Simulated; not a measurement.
## YbAl3 in space group Pm-3m: the states at the Fermi level

```cif
data_structure
_symmetry_space_group_name_H-M 'P 1'
_symmetry_Int_Tables_number 1
_cell_length_a 4.2921
_cell_length_b 4.2921
_cell_length_c 4.2921
_cell_angle_alpha 90.000
_cell_angle_beta 90.000
_cell_angle_gamma 90.000
_cell_volume 79.07
loop_
_atom_site_label
_atom_site_type_symbol
_atom_site_fract_x
_atom_site_fract_y
_atom_site_fract_z
_atom_site_occupancy
Yb1 Yb 0.00000 0.00000 0.00000 1
Al1 Al 0.00000 0.50000 0.50000 1
Al2 Al 0.50000 0.50000 0.00000 1
Al3 Al 0.50000 0.00000 0.50000 1
```

These are results of an electronic-structure code, DFT PBE, scalar-relativistic, plane waves, PAW; levels and slopes on a dense k mesh at the converged density, not measurements. No spin polarisation. k mesh for the levels: 28×28×28. Unrelaxed database geometry. The cell comes from a database of computed structures, not from a measurement.

## 1. The sheets

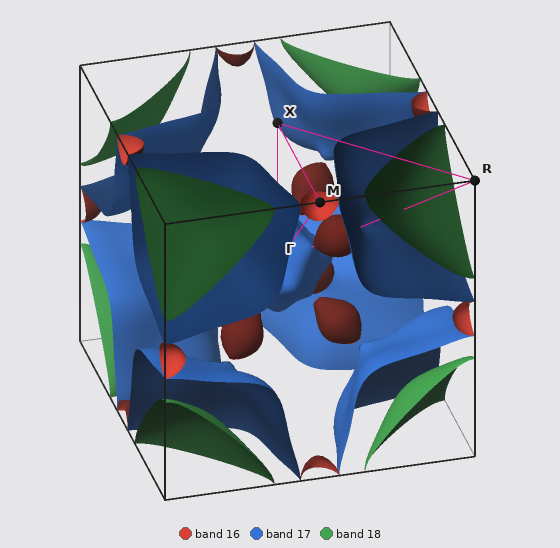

Fermi surface of this crystal. Each colour is one band. The brighter face of a sheet looks towards empty states.

What does each sheet look like, and where are the electron and hole pockets?

Answer. Three bands cross the Fermi level; this is a three-dimensional metal.

Band 16: eight hole pockets on the Γ–R line (each 0.15 % of the zone) and three hole pockets centred at M (each 0.12 % of the zone).
Band 17: one electron pocket centred at R (38 % of the zone) and one electron pocket centred at Γ (1.3 % of the zone).
Band 18: one electron pocket centred at R (12 % of the zone).
A pocket cut by a face of the zone is counted once with the part on the opposite face.

What does the calculation give for N(E_F) and the Drude plasma frequency?

Answer. The density of states at the Fermi level is 1.7 states/eV per primitive cell. The intraband plasma frequency is 4.4 eV in all directions.

## 2. Weight on the atoms

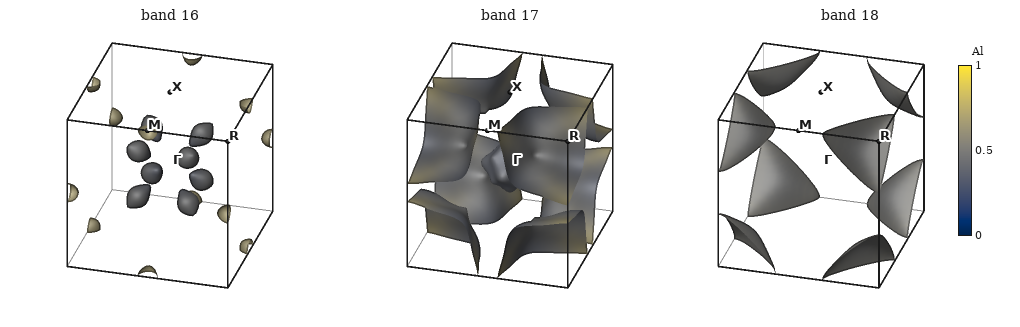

Fermi surface of this crystal, coloured by the weight of the states on Al (Voronoi cells).

How much Al character do the sheets have, and what else?

Answer. Band 16: Yb (50 %) and Al (50 %). Band 17: Yb (51 %) and Al (49 %). Band 18: Yb (50 %) and Al (50 %).

## 3. Quantum oscillations

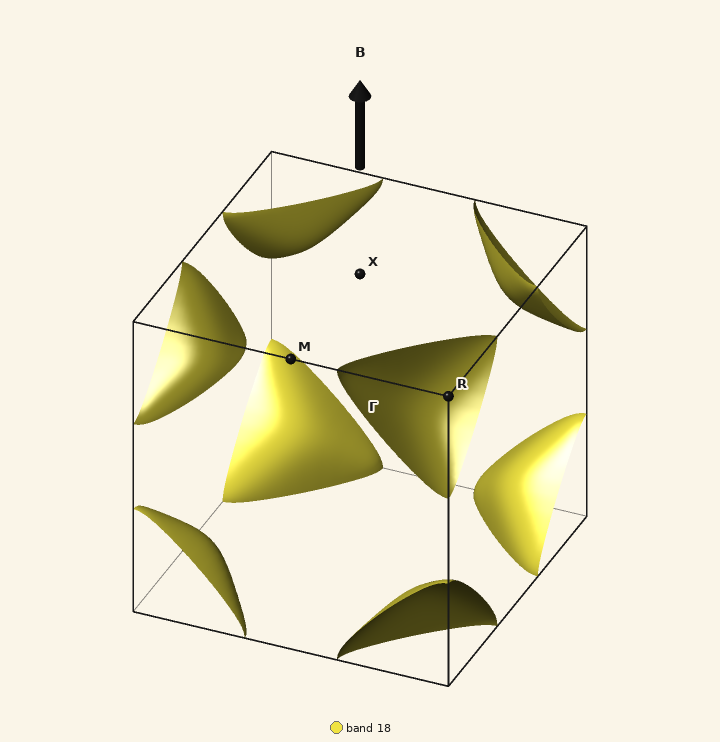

A band of this crystal with a closed pocket at the Fermi level (other bands may have more); the arrow B points along ⟨100⟩. One band is drawn. The brighter face of a sheet looks towards empty states. Conventional cell: a = 4.29 Å, b = 4.29 Å, c = 4.29 Å, α = 90.00°, β = 90.00°, γ = 90.00°.

Estimate the largest cross-section normal to ⟨100⟩, and the quantum-oscillation frequency for a field along ⟨100⟩, of the pocket of band 18 at R.

Answer. The electron pocket of band 18 at R: about 0.65 Å⁻², so F = ħA/2πe ≈ 6.9 kT; it holds 0.24 electrons per cell.

## 4. Cuts and bands

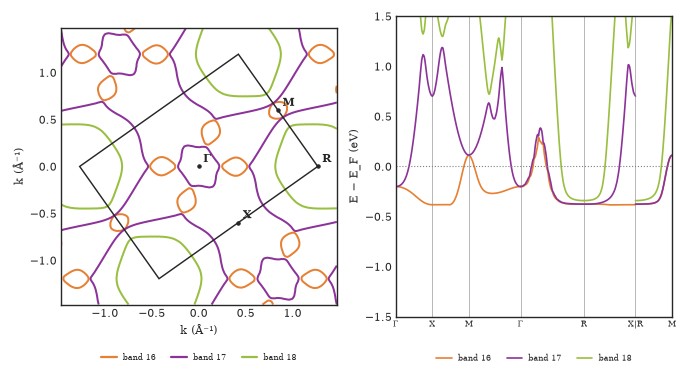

This crystal: cut through the Fermi surface in the plane through Γ, R and M, and the bands that cross the Fermi level.

For each band, read its level at the labelled points (eV from the Fermi level).

Answer.
| band | Γ | R | M | X |
| --- | --- | --- | --- | --- |
| band 16 | −0.20 | −0.38 | +0.11 | −0.38 |
| band 17 | −0.20 | −0.38 | +0.11 | +0.70 |
| band 18 | above | −0.34 | above | above |

Negative values are filled states; "above" and "below" lie outside the plotted window.

The f shell has no Hubbard term here, so f bands at the Fermi level, and with them the metal itself, can be an artefact. Spin-orbit coupling is left out; with Yb it can split, shift or remove sheets. Necks and pockets thinner than about two mesh steps aren't resolved, so separate pockets may in truth be joined.

Cost: 55 s on 1 thread of Arm Neoverse V1, with other jobs on the host, peak memory 0.78 GiB.
